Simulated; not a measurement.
# SiC (P6_3mc): vanadium_Si, q = 0

Aim: the structure, spin and electronic states of vanadium_Si in SiC (P6_3mc) with charge 0. The model is a cell of 108 host atoms with 1 Si taken out and 1 V put in.

Program: an electronic-structure code. Level of theory: plane-wave PAW DFT, r2SCAN; relaxation and single points of a defect supercell. Results are calculated unless marked as measured.

### Step 1. Starting point

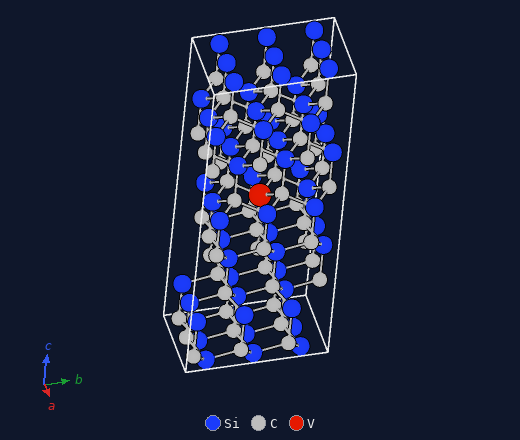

The cell as given, slightly off an axis (silicon blue, carbon light grey, vanadium red). Some periodic images of atoms are drawn too.

The cell holds 108 atoms: 53 Si, 54 C and 1 V. Cell: a = 9.236 Å, b = 9.236 Å, c = 15.108 Å, α = 90.0°, β = 90.0°, γ = 120.0°. It derives from SiC (space group P6_3mc). Nearest the centre at fractional (0.667, 0.667, 0.500): V101 at 0.00 Å, C71 at 1.89 Å, C107 at 1.89 Å, C59 at 1.89 Å, C104 at 1.89 Å, Si77 at 3.08 Å, Si53 at 3.08 Å, Si5 at 3.08 Å.

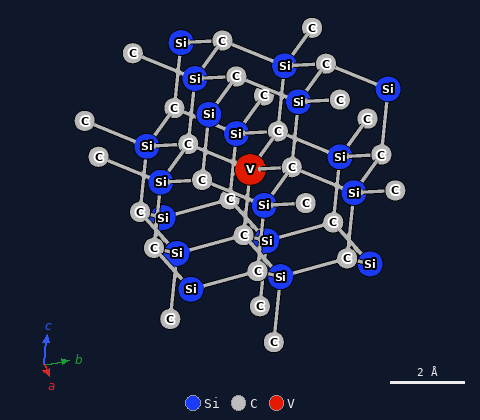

The atoms within 5 Å of the centre.

Known beforehand: the electronic dielectric constant, (7.09, 7.09, 7.35), and the static one, (10.43, 10.43, 10.95), computed on the host (DFPT, PBEsol, on the r2SCAN cell), and a cell off the functional's own equilibrium shifts the ionic part.

The cell's shortest repeat is 9.2 Å.

Spin is on, and the cell's moment is fixed at 1 μB.

### Step 2. Relaxing the atoms, r2SCAN

Random displacements of about 0.05 Å break the site symmetry at the start, so that the relaxation can reach a distorted minimum if there is one. Forces are taken at one point at (¼, ¼, ¼). The electron count is odd, so at least one spin is unpaired; this run locks the moment at 1 μB.

File q0_M1.relax/input.yaml:

```yaml
crystal:
  lattice:
    - [9.23599493, 0.0, 0.0]
    - [-4.61799746, 7.99860624, 0.0]
    - [0.0, 0.0, 15.1078644]
  atoms:
    - { symbol: Si, position: [0.11111111, 0.22222222, 0.8329854] }
    - { symbol: Si, position: [0.22222222, 0.11111111, 0.3329854] }
[... 2 atom lines left out ...]
    - { symbol: Si, position: [0.0, 0.0, 0.49972248] }
[... 2 atom lines left out ...]
    - { symbol: C, position: [0.0, 0.0, 0.37436694] }
[... 2 atom lines left out ...]
    - { symbol: C, position: [0.22222222, 0.11111111, 0.54152848] }
[... 2 atom lines left out ...]
    - { symbol: Si, position: [0.22222222, 0.44444444, 0.3329854] }
    - { symbol: Si, position: [0.22222222, 0.44444444, 0.66650102] }
[... 7 atom lines left out ...]
    - { symbol: C, position: [0.22222222, 0.44444444, 0.54152848] }
[... 5 atom lines left out ...]
    - { symbol: Si, position: [0.0, 0.66666667, 0.49972248] }
[... 2 atom lines left out ...]
    - { symbol: C, position: [0.0, 0.66666667, 0.37436694] }
    - { symbol: C, position: [0.11111111, 0.88888889, 0.70799668] }
[... 1 atom line left out ...]
    - { symbol: C, position: [0.22222222, 0.77777778, 0.54152848] }
[... 5 atom lines left out ...]
    - { symbol: Si, position: [0.33333333, 0.0, 0.49972248] }
[... 3 atom lines left out ...]
    - { symbol: C, position: [0.44444444, 0.22222222, 0.70799668] }
[... 1 atom line left out ...]
    - { symbol: C, position: [0.55555556, 0.11111111, 0.54152848] }
[... 2 atom lines left out ...]
    - { symbol: Si, position: [0.55555556, 0.44444444, 0.3329854] }
    - { symbol: Si, position: [0.55555556, 0.44444444, 0.66650102] }
[... 1 atom line left out ...]
    - { symbol: Si, position: [0.33333333, 0.33333333, 0.49972248] }
[... 2 atom lines left out ...]
    - { symbol: C, position: [0.33333333, 0.33333333, 0.37436694] }
    - { symbol: C, position: [0.44444444, 0.55555556, 0.70799668] }
    - { symbol: C, position: [0.55555556, 0.44444444, 0.20799668] }
    - { symbol: C, position: [0.55555556, 0.44444444, 0.54152848] }
[... 2 atom lines left out ...]
    - { symbol: Si, position: [0.55555556, 0.77777778, 0.3329854] }
    - { symbol: Si, position: [0.55555556, 0.77777778, 0.66650102] }
[... 1 atom line left out ...]
    - { symbol: Si, position: [0.33333333, 0.66666667, 0.49972248] }
[... 2 atom lines left out ...]
    - { symbol: C, position: [0.33333333, 0.66666667, 0.37436694] }
    - { symbol: C, position: [0.44444444, 0.88888889, 0.70799668] }
    - { symbol: C, position: [0.55555556, 0.77777778, 0.20799668] }
    - { symbol: C, position: [0.55555556, 0.77777778, 0.54152848] }
[... 2 atom lines left out ...]
    - { symbol: Si, position: [0.88888889, 0.11111111, 0.3329854] }
    - { symbol: Si, position: [0.88888889, 0.11111111, 0.66650102] }
[... 1 atom line left out ...]
    - { symbol: Si, position: [0.66666667, 0.0, 0.49972248] }
[... 2 atom lines left out ...]
    - { symbol: C, position: [0.66666667, 0.0, 0.37436694] }
[... 2 atom lines left out ...]
    - { symbol: C, position: [0.88888889, 0.11111111, 0.54152848] }
[... 2 atom lines left out ...]
    - { symbol: Si, position: [0.88888889, 0.44444444, 0.3329854] }
    - { symbol: Si, position: [0.88888889, 0.44444444, 0.66650102] }
[... 1 atom line left out ...]
    - { symbol: Si, position: [0.66666667, 0.33333333, 0.49972248] }
[... 2 atom lines left out ...]
    - { symbol: C, position: [0.66666667, 0.33333333, 0.37436694] }
    - { symbol: C, position: [0.77777778, 0.55555556, 0.70799668] }
[... 1 atom line left out ...]
    - { symbol: C, position: [0.88888889, 0.44444444, 0.54152848] }
[... 2 atom lines left out ...]
    - { symbol: Si, position: [0.88888889, 0.77777778, 0.3329854] }
    - { symbol: Si, position: [0.88888889, 0.77777778, 0.66650102] }
[... 1 atom line left out ...]
    - { symbol: V, position: [0.66666667, 0.66666667, 0.49972248] }
[... 2 atom lines left out ...]
    - { symbol: C, position: [0.66666667, 0.66666667, 0.37436694] }
    - { symbol: C, position: [0.77777778, 0.88888889, 0.70799668] }
    - { symbol: C, position: [0.88888889, 0.77777778, 0.20799668] }
    - { symbol: C, position: [0.88888889, 0.77777778, 0.54152848] }
    - { symbol: C, position: [0.77777778, 0.88888889, 0.04152848] }
  host:
    repeats: [3, 3, 1]
    atoms:
      - { symbol: Si, position: [0.33333333, 0.66666667, 0.8329854] }
      - { symbol: Si, position: [0.66666667, 0.33333333, 0.3329854] }
      # ... 10 more atoms of the perfect host
basis:
  ecutwfc: 500
  xc_grid: 2
hamiltonian:
  xc: r2scan
  pseudopotentials: { kind: paw, paw: { folder: soft_1 } }
kpoints:
  mp_grid: { grid: [1, 1, 1], shift: [0.25, 0.25, 0.25] }
magnetization:
  spin_polarized: true
  initial_magnetization: 1
  spin_locking: { lock_magnetization: hard }
scf:
  occupations: { method: fixed }
  max_iter: 60
output:
  forces: true
  charged_corrections:
    epsilon: [7.09, 7.09, 7.35]
    static_epsilon: [10.43, 10.43, 10.95]
    defect_position: [0.666667, 0.666667, 0.499722]
relax:
  f_tol: 0.02
  max_steps: 80
  random_displacement: { amplitude: 0.05, seed: 4591 }
checkpoint:
  write: "../q0_M1.relax.run"
  compress: false
  write_wavefunctions: true
  write_every: 100000
```

Command:

```console
$ dft run input.yaml --threads 4 --pin off --max-ram 15073MiB --backend cpu --events-out ev --progress --plain --runs-dir out
```

Numbers of over 12 decimals in the logs are rounded to 6 here.

Output:

```text
[... repeated set-up lines and file paths are left out, and long positions are rounded to six places ...]
Warning: This run holds its total moment fixed (magnetization.spin_locking.lock_magnetization: hard) and mixes its density by anderson or broyden (scf.mixing.algorithm, typed or taken by auto). [...]
Engine: dft, aarch64-unknown-linux-gnu
Pseudopotentials: kind: paw
Pseudopotential: Si, paw, valence charge 4, recommended cutoff 500 eV (meta_gga), soft_1/Si.paw
Pseudopotential: C, paw, valence charge 4, recommended cutoff 500 eV (meta_gga), soft_1/C.paw
Pseudopotential: V, paw, valence charge 13, recommended cutoff 500 eV (meta_gga), soft_1/V.paw
Functional definition: r2SCAN
  parameter k0 = 0.174
  parameter k1 = 0.065
  parameter a1 = 4.9479
  exchange = r2scan_x(k0 = k0, k1 = k1, a1 = a1)
  correlation = r2scan_c
Crystal: 108 atoms, lattice volume = 1116.095 Å³
Basis set: ecut = 500 eV, 28399 PW (Γ), exchange–correlation on 144×144×240 points (8 copies of the dense FFT grid, shifted against one another)
Bands: 329, of which v1, the nominal top of the filled ones, is band 221 counted from 1 (220 counted from 0)
Symmetry: 1 space group operations
k-points: 1
Non-local potential: Si, projectors of the file, l = 0: 2, l = 1: 2, l = 2: 1
Non-local potential: C, projectors of the file, l = 0: 2, l = 1: 2, l = 2: 1
Non-local potential: V, projectors of the file, l = 0: 3, l = 1: 2, l = 2: 3, l = 3: 1
PAW form: soft (Blöchl's): semilocal exchange-correlation on the pseudo side does not see the compensation charge
PAW frozen core: Si, regenerated for the run's functional (the file was generated under x = pbe(κ = 0.804, μ = 0.219515), c = pbe(β = 0.066725))
PAW frozen core: C, regenerated for the run's functional (the file was generated under x = pbe(κ = 0.804, μ = 0.219515), c = pbe(β = 0.066725))
PAW frozen core: V, regenerated for the run's functional (the file was generated under x = pbe(κ = 0.804, μ = 0.219515), c = pbe(β = 0.066725))
PAW one-centre angular grid: Si, 302 points (default); XC on 160 Gauss nodes
PAW one-centre angular grid: C, 302 points (default); XC on 219 of its mesh's 2255 points in the sphere
PAW one-centre angular grid: V, 590 points (default); XC on 160 Gauss nodes
Initial density: superposition of atomic densities (chi_scale 0.1, normalization cell, long waves kept (reshape's long-wave potential 0.39 eV rms))
Starting moments: Σ|m| = 1 μB on 108 of 108 sites
Initial wavefunctions: pseudopotential atomic-orbital guess
Functional: x = r2scan, c = r2scan; τ floored in thin density (d = 2e-4 eV/Å³)
SCF iter   1: F=—  HF=-50483.247267 eV  |F-HF|=—  |Δ(HF+E_count)|=         —  Δρ=7.32e-2 (↑7.32e-2 ↓7.18e-2)  dr2=3.01e2  dr2_τ=7.46e0  dr2_m=5.72e-1  M=1.000 μB ∫|m|=1.028 μB  β_m=1.20  ethr=3.10e-3  ⟨swp⟩=5.0  Hψ=2232  notcnv=0  defer=208
preconditioner: auto → Resta (q_TF=auto, 2.337 Å⁻¹)  ε∞=3.9  [insulator: Δε(μ)=0.116 eV  Ē_g=13.500 eV  n_scr=244 (ndim 8)  ℏωp=23.1 eV  f_vac=0.000  ε∞_Penn≈3.9]
spin=Collinear: Resta preconditioning applied to the charge; magnetization (m = ρ↑ − ρ↓) channel mixes plain (no charge-response kernel on spin).
SCF iter   2: F=—  HF=-50424.975162 eV  |F-HF|=—  |Δ(HF+E_count)|=    5.83e1  Δρ=4.25e-2 (↑4.24e-2 ↓4.25e-2)  dr2=9.84e1  dr2_τ=3.82e-1  dr2_m=6.08e-3  M=1.000 μB ∫|m|=1.119 μB  β_m=1.20  ethr=3.10e-3  ⟨swp⟩=3.0  Hψ=1133  notcnv=0  defer=211  κ⁻¹=1.0e0(r=1)
SCF iter   3: F=—  HF=-50406.794150 eV  |F-HF|=—  |Δ(HF+E_count)|=    1.82e1  Δρ=1.68e-2 (↑1.68e-2 ↓1.65e-2)  dr2=9.88e0  dr2_τ=6.43e-2  dr2_m=1.84e-2  M=1.000 μB ∫|m|=1.452 μB  β_m=1.20  ethr=3.10e-3  ⟨swp⟩=3.5  Hψ=1367  notcnv=0  defer=209  κ⁻¹=1.1e-1(r=2)
SCF iter   4: F=—  HF=-50407.381216 eV  |F-HF|=—  |Δ(HF+E_count)|=   5.87e-1  Δρ=1.12e-2 (↑1.12e-2 ↓1.11e-2)  dr2=3.17e0  dr2_τ=2.04e-2  dr2_m=3.78e-3  M=1.000 μB ∫|m|=1.345 μB  β_m=1.20  ethr=2.24e-3  ⟨swp⟩=4.0  Hψ=1195  notcnv=0  defer=206  κ⁻¹=1.0e-2(r=3)
SCF iter   5: F=—  HF=-50407.836749 eV  |F-HF|=—  |Δ(HF+E_count)|=   4.56e-1  Δρ=5.66e-3 (↑5.66e-3 ↓5.63e-3)  dr2=8.38e-1  dr2_τ=5.03e-3  dr2_m=4.75e-3  M=1.000 μB ∫|m|=1.259 μB  β_m=1.20  ethr=7.18e-4  ⟨swp⟩=2.0  Hψ=570  notcnv=0  defer=211  κ⁻¹=4.5e-3(r=4)
SCF iter   6: F=—  HF=-50407.990486 eV  |F-HF|=—  |Δ(HF+E_count)|=   1.54e-1  Δρ=9.19e-4 (↑8.84e-4 ↓9.19e-4)  dr2=2.15e-2  dr2_τ=2.10e-4  dr2_m=2.64e-4  M=1.000 μB ∫|m|=1.298 μB  β_m=1.20  ethr=1.90e-4  ⟨swp⟩=3.0  Hψ=893  notcnv=0  defer=213  κ⁻¹=1.3e-4(r=5)
SCF iter   7: F=—  HF=-50407.993038 eV  |F-HF|=—  |Δ(HF+E_count)|=   2.55e-3  Δρ=6.37e-4 (↑6.34e-4 ↓6.37e-4)  dr2=1.05e-2  dr2_τ=7.89e-5  dr2_m=1.27e-5  M=1.000 μB ∫|m|=1.274 μB  β_m=1.20  ethr=4.89e-6  ⟨swp⟩=2.5  Hψ=901  notcnv=0  defer=213  κ⁻¹=2.6e-5(r=6)
SCF iter   8: F=—  HF=-50407.995658 eV  |F-HF|=—  |Δ(HF+E_count)|=   2.62e-3  Δρ=2.19e-4 (↑2.12e-4 ↓2.19e-4)  dr2=1.29e-3  dr2_τ=1.07e-5  dr2_m=2.31e-5  M=1.000 μB ∫|m|=1.293 μB  β_m=1.20  ethr=2.38e-6  ⟨swp⟩=2.0  Hψ=901  notcnv=0  defer=213  κ⁻¹=3.1e-6(r=7)
SCF iter   9: F=—  HF=-50407.995705 eV  |F-HF|=—  |Δ(HF+E_count)|=   4.68e-5  Δρ=9.60e-5 (↑9.48e-5 ↓9.60e-5)  dr2=3.05e-4  dr2_τ=2.09e-6  dr2_m=2.75e-6  M=1.000 μB ∫|m|=1.278 μB  β_m=1.20  ethr=2.92e-7  ⟨swp⟩=2.5  Hψ=1099  notcnv=0  defer=206  κ⁻¹=1.5e-6(r=8)
[...]
relax step   2: F+E_penalty+E_count = -50410.94899689 eV  Δ(F+E_penalty+E_count) = -2.953e0 eV  max|allowed force component| = 1.139e0 eV/Å  Δτ_max = 0.0748 Å  (8 SCF iters, dr2 threshold 1.00e-4 eV, accepted)
relax step   3: F+E_penalty+E_count = -50411.84468843 eV  Δ(F+E_penalty+E_count) = -8.957e-1 eV  max|allowed force component| = 1.843e-1 eV/Å  Δτ_max = 0.0463 Å  (8 SCF iters, dr2 threshold 8.11e-5 eV, accepted)
relax step   4: F+E_penalty+E_count = -50411.84388874 eV  Δ(F+E_penalty+E_count) = +7.997e-4 eV  max|allowed force component| = 2.802e-1 eV/Å  Δτ_max = 0.0339 Å  (11 SCF iters, dr2 threshold 2.12e-6 eV, rejected (line search))
[...]
relax step   5: F+E_penalty+E_count = -50411.85445314 eV  Δ(F+E_penalty+E_count) = -9.765e-3 eV  max|allowed force component| = 1.705e-2 eV/Å  Δτ_max = 0.0165 Å  (11 SCF iters, accepted)
NSCF: frozen V_eff on 1 k-points
the band table was solved once a step of the walk had ended and its energy, with any forces and stress, was formed, with the checks that follow a solve (3470 applications of the Hamiltonian). They found nothing against the state; [...]
iter 1 solved again at ethr=8.73e-12 eV; its pass at ethr=3.10e-3 eV (dr2=3.85e-8 eV) is discarded
SCF iter   1: F=—  HF=-50411.854453 eV  |F-HF|=—  |Δ(HF+E_count)|=         —  Δρ=1.82e-6 (↑1.82e-6 ↓1.12e-6)  dr2=3.84e-8  dr2_τ=4.07e-10  dr2_m=1.72e-9  M=1.000 μB ∫|m|=1.308 μB  β_m=1.20  ethr=8.73e-12  ⟨swp⟩=1.0  Hψ=1830  notcnv=0
SCF iter   2: F=-50411.854453 eV  HF=-50411.854453 eV  |F-HF|=1.46e-8  |Δ(HF+E_count)|=   6.30e-9  Δρ=1.58e-6 (↑1.58e-6 ↓1.06e-6)  dr2=2.98e-8  dr2_τ=2.93e-10  dr2_m=8.25e-10  M=1.000 μB ∫|m|=1.308 μB  ethr=8.70e-12  ⟨swp⟩=3.0  Hψ=1332  notcnv=0
SCF 6 converged in 2 iterations: F = -50411.854453 eV  dr2 = 2.98e-8
NSCF: frozen V_eff on 1 k-points
the band table was solved once a step of the walk had ended and its energy, with any forces and stress, was formed, with the checks that follow a solve (2120 applications of the Hamiltonian). They found nothing against the state; [...]
SCF converged after 2 iterations
Stability not checked: this state was not tested for a lower state beside it, because the mixer in use, unlike msr1, does not test its closes by its own steps (another_mixer; see scf.mixing.algorithm and scf.lower_state_search)
Magnetization: 1.0000 μB (221.0000 up, 220.0000 down)
Absolute magnetization: 1.3082 μB (∫|ρ↑−ρ↓|, with the PAW one-centre terms)
Spin contamination: 0.0146 ħ² per cell (⟨S²⟩ above its minimum at these occupations)
Per-site moments (μB) at R_I (Å): [(-6.234129388795844e-7, 0.776245), (8.223634114774409e-5, 0.775726), (0.000459145, 0.776626), [... 105 left out ...]
Free energy (F): -50411.854453 eV
Harris-Foulkes:  -50411.854453 eV  (|F-HF|=1.46e-8)
Internal energy: -50411.854453 eV  (E = F + TS)
E sigma→0 (E₀):  -50411.854453 eV
Fermi energy:    10.552800 (↑ 10.552800, ↓ 9.151813) eV
--- Per-component energies (eV) ---
  E_band       = 1136.257921
  E_kinetic    = 7466.075126
  E_local      = -7073.959101  (includes V_loc(G=0)·N_el)
  E_nonlocal   = 2442.020058
  E_hartree    = 2597.493177
  E_xc         = -5536.200107
  E_vxc        = -6472.490133  (∫ρ·V_xc dr)
  E_paw        = -34091.644263  (= ΣΔE_a)
  E_vpaw       = -725.140282  (= ΣTr[D̂ρ^β])
  E_aug_tail   = 0.001383  (compensation charges beyond the density's cutoff)
  E_vtau       = 304.764539  (kinetic-family band-sum trace: ∫τ·v_τ [+ j·A + Jᵃ·Aᵃ] dr)
  E_ewald      = -16209.986201
  E_core_change = -5.654524  (= ΣΔE_core)
  E_smearing   = -0.000000  (= −TS)
  E_closure    = 0.000000  (closes the sum)
  Σ components = -50411.854453   (vs F -50411.854453, Δ=0.00e0)
--- Forces (eV/Å), atoms counted from 1 ---
  atom   1  Si    -0.00279059    -0.00019725    -0.00373033
  atom   2  Si     0.00226651     0.00731686    -0.00183162
  [... 2 atoms left out ...]
  atom   5  Si    -0.00377468    -0.01151744     0.00929756
  [... 47 atoms left out ...]
  atom  53  Si     0.00860011    -0.00344068    -0.00067715
  [... 5 atoms left out ...]
  atom  59  C     -0.00177706     0.00715199     0.00487260
  [... 5 atoms left out ...]
  atom  65  Si    -0.00068175     0.00525604     0.00200193
  [... 5 atoms left out ...]
  atom  71  C     -0.00608534    -0.00499938    -0.00836993
  [... 5 atoms left out ...]
  atom  77  Si    -0.00000190    -0.00384663     0.00092830
  [... 11 atoms left out ...]
  atom  89  Si     0.00199057     0.00053231     0.00093350
  [... 11 atoms left out ...]
  atom 101  V     -0.01279359    -0.00988867    -0.00119468
  [... 2 atoms left out ...]
  atom 104  C      0.00534777     0.01573364     0.00720259
  [... 2 atoms left out ...]
  atom 107  C     -0.00001616    -0.00026626    -0.01775866
  [... 1 atom left out ...]
  max |Σ_I F_I| component: 8.00e-2 eV/Å
--- Band table (eV) ---
  k-point 0 ↑: bands = ["-56.7807", "-29.6600", "-29.5739", "-29.5109", [... 321 left out ...] "18.1356", "18.1605", "18.1844", "18.2109"]
  k-point 0 ↓: bands = ["-55.6144", "-29.1441", "-28.0655", "-27.9806", [... 321 left out ...] "18.1391", "18.1663", "18.1927", "18.2138"]
--- Relaxed structure (5 steps of the walk, 4 accepted, 0 SCFs on fresh bases) ---
  F+E_penalty+E_count = -50411.85445314 eV   max|allowed force component| = 1.705e-2 eV/Å
  atoms:
    - { symbol: Si, position: [0.111923, 0.222416, 0.832901] }
    - { symbol: Si, position: [0.221879, 0.112085, 0.332846] }
    [... 2 atoms left out ...]
    - { symbol: Si, position: [0.000603, 0.000807, 0.499935] }
    [... 47 atoms left out ...]
    - { symbol: Si, position: [0.333640, 0.333850, 0.499932] }
    [... 5 atoms left out ...]
    - { symbol: C, position: [0.554943, 0.438446, 0.543919] }
    [... 5 atoms left out ...]
    - { symbol: Si, position: [0.331537, 0.667553, 0.499349] }
    [... 5 atoms left out ...]
    - { symbol: C, position: [0.551038, 0.783651, 0.542317] }
    [... 5 atoms left out ...]
    - { symbol: Si, position: [0.666898, 0.002990, 0.499337] }
    [... 11 atoms left out ...]
    - { symbol: Si, position: [0.667450, 0.333964, 0.499495] }
    [... 11 atoms left out ...]
    - { symbol: V, position: [0.665741, 0.668922, 0.498783] }
    [... 2 atoms left out ...]
    - { symbol: C, position: [0.665205, 0.668642, 0.369035] }
    [... 2 atoms left out ...]
    - { symbol: C, position: [0.896077, 0.779619, 0.544072] }
    [... 1 atom left out ...]
```

Run time: 7.7 min. Hardware: 4 threads of Arm Neoverse V1, shared host; peak memory 5.4 GiB.

Relaxation path:

| step | energy less that of the first step (eV) | largest force component (eV/Å) |
| --- | --- | --- |
| 1 | 0.0000 | 2.3930 |
| 2 | -2.9532 | 1.1388 |
| 3 | -3.8489 | 0.1843 |
| 4 | -3.8481 | 0.2802 |
| 5 | -3.8586 | 0.0170 |

Relaxation step 4 was tried and not accepted.

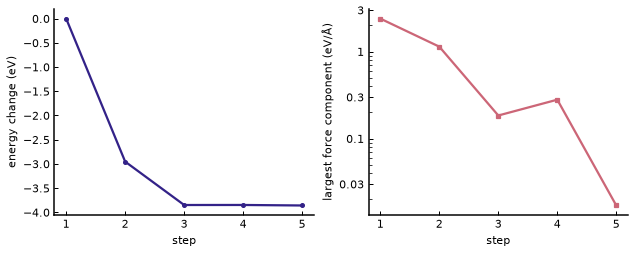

Energy and largest force along the relaxation.

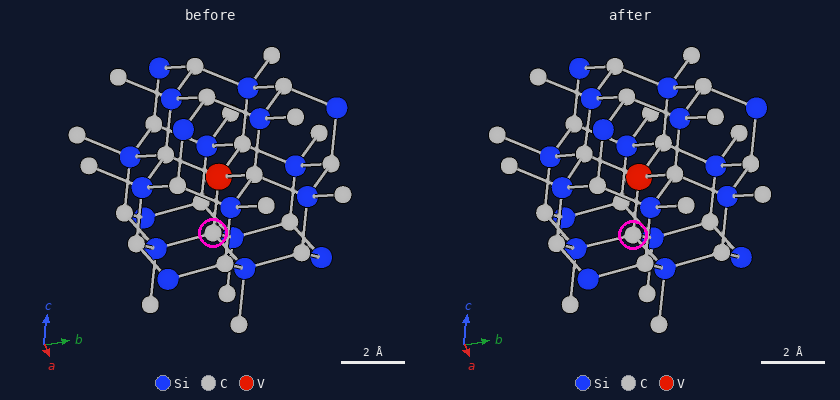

Before and after: the atoms that start within 5 Å of the centre. C104, which moves most, is ringed if it is among them.

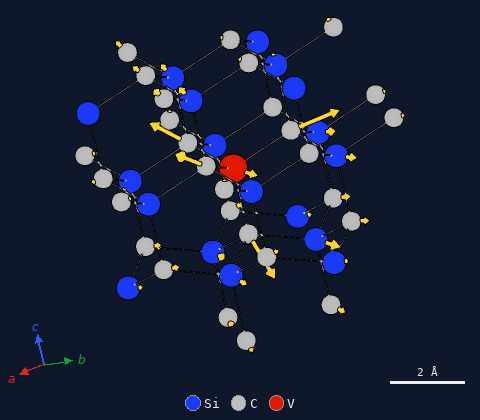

Displacements in the relaxation from the typed sites near the centre, exaggerated, the mean shift taken out; the longest in the cell stands for 0.08 Å.

The atoms that moved most (Å, from the sites as typed, ahead of the random displacement, the mean shift of all atoms taken out):

| atom | dx | dy | dz | length |
| --- | --- | --- | --- | --- |
| C104 | -0.022 | 0.011 | -0.080 | 0.084 |
| C71 | -0.069 | 0.042 | 0.012 | 0.081 |
| C107 | 0.058 | 0.009 | 0.039 | 0.071 |
| C59 | 0.022 | -0.053 | 0.037 | 0.068 |
| Si62 | -0.024 | 0.013 | -0.017 | 0.032 |
| V101 | -0.019 | 0.013 | -0.014 | 0.026 |
| Si77 | -0.011 | 0.019 | -0.005 | 0.022 |
| Si65 | -0.020 | 0.002 | -0.005 | 0.021 |

The largest force component ends at 0.0170 eV/Å, within the tolerance of 0.02 eV/Å. The energy fell by 3.86 eV, counted from the randomly displaced start.

Neighbours of V101 at the end:

| atom | distance (Å) |
| --- | --- |
| C71 | 1.949 |
| C104 | 1.960 |
| C107 | 1.966 |
| C59 | 1.966 |
| Si5 | 3.079 |
| Si77 | 3.080 |
| Si65 | 3.080 |
| Si53 | 3.081 |
| Si98 | 3.087 |
| Si63 | 3.087 |
| Si62 | 3.088 |
| Si50 | 3.090 |
| Si29 | 3.100 |
| Si89 | 3.102 |
| Si51 | 3.118 |
| Si99 | 3.118 |

[end of part 1 of 2]

[Logs are printed without paths, hosts, clocks, repeated set-up lines and the standing remarks that a program may print on its own settings, such as how far it seeks lower states.]

[Hosts, paths, dates, database ids (printed as entryN), source tags and the programs' standing remarks are cut or masked in the printed files.]

[A defect's name tells the site on which it was built; relaxed atoms can leave that site.]

[For some hosts the program warned that the k-mesh of the response run may be too coarse for force constants and the static dielectric constant; such warnings are not shown here.]
